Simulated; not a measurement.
**Ge (P6_3/mmc): relaxation of cell and ions**

Wanted for Ge (P6_3/mmc): a relaxation of cell and ions.

Computed with the Python package of the program. Level of theory: DFT PBEsol, plane waves, PAW.

## 1. Starting point

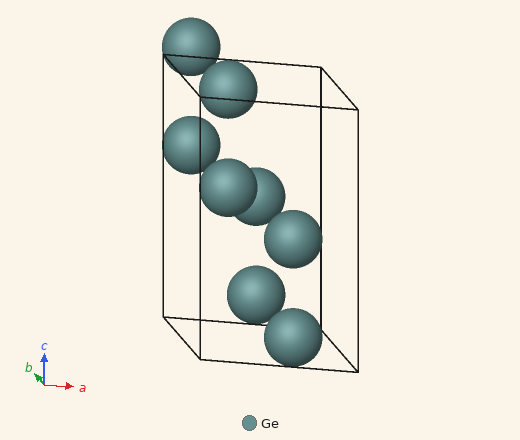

The structure that the script starts from, seen slightly off an axis (germanium teal). 1×2×1 cells are drawn. Atoms on cell faces are repeated.

No structure file is read: the coordinates are typed or built in the script.

## 2. The code

Contents of vcrelax_ge.py:

```python
import warnings

import dft
import matplotlib.pyplot as plt
import numpy as np

def edges_and_angles(cell):
    cell = np.asarray(cell)
    a, b, c = np.linalg.norm(cell, axis=1)
    cosines = cell[1] @ cell[2] / (b * c), cell[0] @ cell[2] / (a * c), cell[0] @ cell[1] / (a * b)
    return (a, b, c, *np.degrees(np.arccos(cosines)))


def main() -> None:
    warnings.simplefilter("ignore", dft.DeckWarning)

    ge = (
        dft.Lattice.of([3.99759, 0.0, 0.0], [-1.99879, 3.46201, 0.0], [0.0, 0.0, 6.59938])
        .atom("Ge", [2 / 3, 1 / 3, 0.0629])
        .atom("Ge", [1 / 3, 2 / 3, 0.5629])
        .atom("Ge", [2 / 3, 1 / 3, 0.4371])
        .atom("Ge", [1 / 3, 2 / 3, 0.9371])
    )

    calc = (
        ge.calculation()
        .functional("PBEsol")
        .kpoints(9, 9, 5)
        .occupations("Gaussian", width=0.1)
        .scf(tolerance=1e-10)
        .relax(force_tolerance=0.03, cell=True)
    )
    steps = []


    def follow(event):
        if event["event"] != "relax_step":
            return
        row = event["data"]
        steps.append(row)
        print(f"step {row['step']:3d}  E = {row['lagrangian_ev']:.5f} eV  largest force component = {row['allowed_force_max_ev_ang']:.4f} eV/A  P = {row['pressure_gpa']:.3f} GPa")


    done = calc.session().plan(threads=1).execute(on_event=follow)
    r = done.report

    first, last = steps[0], steps[-1]
    symbols = [site.symbol for site in done.lattice.sites]
    print(f"energy gained {first['lagrangian_ev'] - last['lagrangian_ev']:.4f} eV in {len(steps) - 1} steps")
    for label, vectors in (("before", first["cell_ang"]), ("after", done.lattice.cell_ang)):
        print(label, "a b c (A) {:.4f} {:.4f} {:.4f}  angles {:.2f} {:.2f} {:.2f}".format(*edges_and_angles(vectors)), f" V = {abs(np.linalg.det(vectors)):.3f} A^3")
    print("final stress xx yy zz (GPa, compression positive):", np.round(np.diag(r["stress_gpa"]), 3) + 0.0)

    fig, (top, bottom) = plt.subplots(2, 1, sharex=True, figsize=(4.5, 4))
    top.plot([s["lagrangian_ev"] - last["lagrangian_ev"] for s in steps], "o-")
    top.set_ylabel("E - E(final) (eV)")
    bottom.semilogy([max(s["allowed_force_max_ev_ang"], 1e-6) for s in steps], "s-")
    bottom.set(xlabel="step", ylabel="largest force (eV/A)")
    fig.tight_layout()
    fig.savefig("relax.png", dpi=100)

    change = np.array(last["positions_ang"]) @ np.linalg.inv(last["cell_ang"]) - np.array(first["positions_ang"]) @ np.linalg.inv(first["cell_ang"])
    moved = np.linalg.norm(change @ np.array(last["cell_ang"]), axis=1)
    print("displacement within the cell, strain taken out (A):", " ".join(f"{s}:{d:.3f}" for s, d in zip(symbols, moved)))

    print("%-22s %14.5f eV" % ("F = E - TS", r["free_energy_ev"]))
    print("%-22s %14.5f eV" % ("E", r["internal_energy_ev"]))
    print("%-22s %14.5f eV" % ("Harris-Foulkes", r["harris_foulkes_ev"]))
    print("%-22s %14.5f eV" % ("Fermi level", r["fermi_energy_ev"]))


if __name__ == "__main__":
    main()
```

## 3. Launch

Launch:

```console
> python vcrelax_ge.py
```

The log of the run:

```text
step   1  E = -17013.91893 eV  largest force component = 0.0008 eV/A  P = -0.045 GPa
step   2  E = -17013.91899 eV  largest force component = 0.0078 eV/A  P = -0.009 GPa
step   3  E = -17013.91897 eV  largest force component = 0.0078 eV/A  P = -0.009 GPa
energy gained 0.0000 eV in 2 steps
before a b c (A) 3.9976 3.9976 6.5994  angles 90.00 90.00 120.00  V = 91.333 A^3
after a b c (A) 3.9998 3.9998 6.5886  angles 90.00 90.00 120.00  V = 91.283 A^3
final stress xx yy zz (GPa, compression positive): [-0.024 -0.024  0.023]
displacement within the cell, strain taken out (A): Ge:0.001 Ge:0.001 Ge:0.001 Ge:0.001
F = E - TS               -17013.91897 eV
E                        -17013.91808 eV
Harris-Foulkes           -17013.91897 eV
Fermi level                   8.35391 eV
```

Wall time 16 s (1 thread of Intel Xeon Platinum 8175M at 2.50GHz (Skylake/Cascade Lake), shared host); peak memory 0.52 GiB.

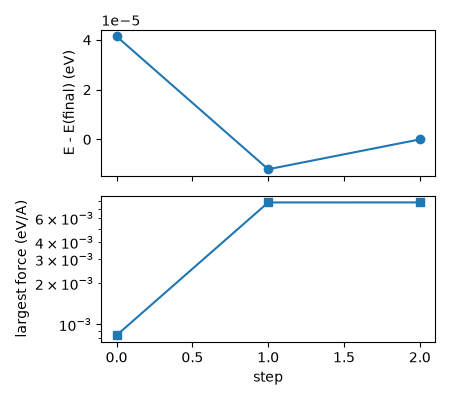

The script's own figure, relax.png.

## 4. The run's own record

The report of the run holds:

```csv
item,value
SCF cycles in all,21
k-points solved,36
plane waves,1787
bands,34
valence electrons,56
free energy (eV),-17013.91897
Fermi level (eV),8.354
"lowest empty less highest filled level on the mesh, by band count (eV)",0.001
pressure (GPa; positive when compressed),-0.01
```

## 5. The relaxation, step by step

Relaxation path:

```
step  E - E(step 1) (eV/cell)  largest force component (eV/Å)  pressure (GPa)  volume (Å³)
   1                   0.0000                          0.0008           -0.04        91.33
   2                  -0.0001                          0.0078           -0.01        91.28
   3                   0.0000                          0.0078           -0.01        91.28
```

Step 1 is the start. Step 3 repeats the geometry before it on a plane-wave basis chosen anew for that cell, so its energy need not be comparable with the rows above.

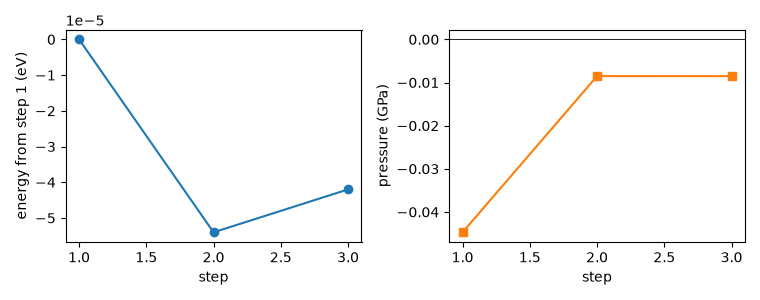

Energy and pressure along the relaxation.

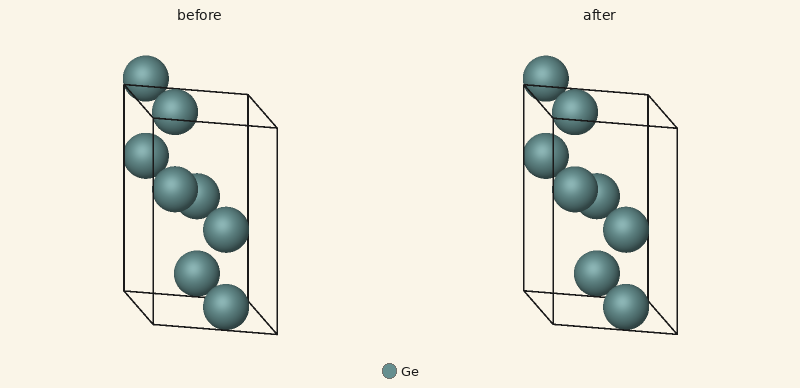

The structure before (left) and after (right) the relaxation, drawn at the same scale. The change is too small to see at this scale.

|  | before | after | change |
| --- | --- | --- | --- |
| a (Å) | 3.998 | 4.000 | +0.1 % |
| b (Å) | 3.998 | 4.000 | +0.1 % |
| c (Å) | 6.599 | 6.589 | -0.2 % |
| volume (Å³/atom) | 22.83 | 22.82 | -0.1 % |
| shortest distance (Å) | 2.453 | 2.453 | 0.0 % |
| space group (0.01 Å) | P6_3/mmc | P6_3/mmc | same |

The run keeps the 24 symmetry operations of the start, so it could not have lowered the symmetry.

## 6. Again, from the shell

Run from a file, the same calculation prints its log.

Contents of input.yaml:

```yaml
crystal:
  lattice:
    - [3.99759, 0.0, 0.0]
    - [-1.99879, 3.46201, 0.0]
    - [0.0, 0.0, 6.59938]
  atoms:
    - { symbol: Ge, position: [0.6666666666667, 0.3333333333333, 0.0629] }
    - { symbol: Ge, position: [0.3333333333333, 0.6666666666667, 0.5629] }
    - { symbol: Ge, position: [0.6666666666667, 0.3333333333333, 0.4371] }
    - { symbol: Ge, position: [0.3333333333333, 0.6666666666667, 0.9371] }
kpoints:
  mp_grid: { grid: [9, 9, 5] }
hamiltonian:
  xc: pbesol
scf:
  convergence: { dr2_threshold: 1.0e-10 }
  occupations: { method: gaussian, width: 0.1 }
relax:
  f_tol: 0.03
  cell: {}
```

Launch:

```console
> dft run input.yaml --threads 1 --pin off --max-ram 3072MiB --backend cpu --events-out ev --progress --plain --runs-dir out
```

The log of the run (excerpt; [...] marks lines left out):

```text
Warning: RAYON_NUM_THREADS=1 ignored (pool sized by the plan → 1); use --threads N
[...]
Pseudopotentials: kind: paw
Pseudopotential: Ge, paw, valence charge 14, recommended cutoff 420 eV (normal), Ge.paw
Functional definition: PBEsol
[...]
Crystal: 4 atoms, lattice volume = 91.333 Å³
Basis set: ecut = 420 eV, 1763 PW (Γ), exchange–correlation on 54×54×90 points (8 copies of the dense FFT grid, shifted against one another)
Bands: 34, of which v1, the nominal top of the filled ones, is band 28 counted from 1 (27 counted from 0)
Symmetry: 24 space group operations
Space group: P63/mmc (ITA 194), of the structure as read, at distance tolerance 4.5e-5 Å
k-points: 36 of 405
[...]
SCF iter   1: F=—  HF=-17013.922636 eV  |F-HF|=—  |Δ(HF+E_count)|=         —  Δρ=2.25e-3  dr2=5.39e-3  ethr=1.77e-3  ⟨swp⟩=5.8  Hψ=4673  notcnv=0  defer=1
[...]
  atom   4  Ge    -0.00000000    -0.00000000    -0.00781983
[...]
--- Stress (GPa, compression-positive) ---
       -0.024206      -0.000000       0.000000
        0.000000      -0.024206      -0.000000
        0.000000      -0.000000       0.022840
  P = ⅓ Tr σ = -0.0085 GPa (-0.085 kbar)
--- Relaxed structure (2 steps of the walk, 2 accepted, 1 SCFs on fresh bases) ---
  F+E_penalty+E_count = -17013.91897464 eV   max|allowed force component| = 7.820e-3 eV/Å   (the final SCF, on the basis selected at the relaxed cell)
  cell:  # Å, volume = 91.2830 Å³
    - [3.999755061727793, -2.888316661247718e-6, 0.0]
    - [-1.9998750295082934, 3.4638909365299946, 0.0]
    - [0.0, 0.0, 6.58858872193002]
  atoms:
    - { symbol: Ge, position: [0.6666666666666667, 0.33333333333333337, 0.06270659596520554] }
    - { symbol: Ge, position: [0.33333333333333337, 0.6666666666666667, 0.5627065959652054] }
    - { symbol: Ge, position: [0.6666666666666667, 0.33333333333333337, 0.4372934040347944] }
    - { symbol: Ge, position: [0.33333333333333337, 0.6666666666666667, 0.9372934040347944] }
```

It took 15 s on 1 thread of Intel Xeon Platinum 8175M at 2.50GHz (Skylake/Cascade Lake), shared host; peak memory 0.44 GiB.

Script and command line differ by 0.000 meV in the energy.

## 7. Outcome

| quantity | value |
| --- | --- |
| free energy | -17013.9190 eV (-4253.4797 eV/atom) |
| moves of the relaxation | 1 |
| energy gained (ahead of the last change of basis) | 0.0 meV/atom |
| last largest force component | 0.0078 eV/Å |
| relaxed conventional cell | a = 4.000 Å, b = 4.000 Å, c = 6.589 Å, α = 90.00°, β = 90.00°, γ = 120.00° |
| space group at the end | P6_3/mmc |

In words: Over 1 move the cell shrank by 0.1 % in volume, and the space group stayed P6_3/mmc. What to keep in mind:
- The zero of the levels is a convention of the potentials, so an absolute Fermi energy is no work function.
- Energies along a relaxation are free energies. Rows at an unchanged volume are solved on a plane-wave basis chosen afresh for that cell, so the energy jumps there and such rows are no steps of the walk.
- This isn't the structure that Ge takes at ambient conditions.
